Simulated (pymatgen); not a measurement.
# X-ray and neutron powder patterns of KCaI₃

KCaI₃ in the orthorhombic space group Cmcm, a = 4.598 Å, b = 15.193 Å and c = 11.691 Å (computed by DFT). The two patterns below are simulations from the same structure, for Cu Kα radiation (1.5418 Å) and neutrons of 1 Å (without magnetic scattering). The axis Q = 4π sin θ/λ doesn’t depend on the wavelength, so lines of the same planes stand at the same place.

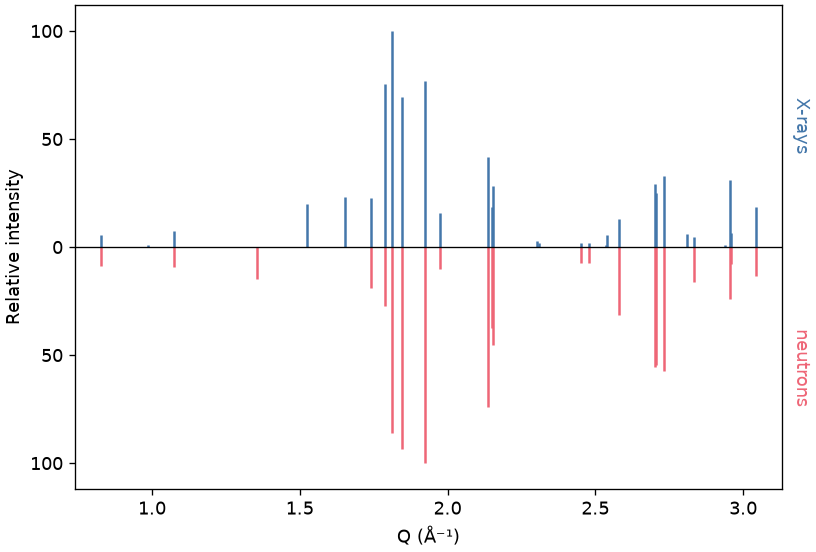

In the range that both cover, (023) (d = 3.467 Å) is the strongest line with X-rays and (131) (d = 3.268 Å) with neutrons. (132) goes from 42 % with X-rays to 74 % with neutrons. (112) goes from 76 % with X-rays to 28 % with neutrons. X-rays scatter from electrons, so I with 53 of them outweighs K with 19, and the atoms' scattering falls off towards high Q. Neutrons scatter from nuclei, without such a fall-off, and with scattering lengths that have nothing to do with the number of electrons: 5.3 fm for I, 4.7 fm for Ca and 3.7 fm for K. The X-ray pattern was computed with the atoms at rest, the neutron pattern with B factors of 1.2 to 1.8 Å². Both patterns are scaled to their strongest line in the range shown, and some weak lines are left out. Whether KCaI₃ takes this structure at room conditions isn't tested here.

Wall times of the underlying runs (pymatgen, KCaI3), all on 1 thread of Arm Neoverse V1, shared host:

| run | wall time |
| --- | --- |
| X-ray powder pattern | 1.7 s |
| neutron powder pattern | 1.7 s |
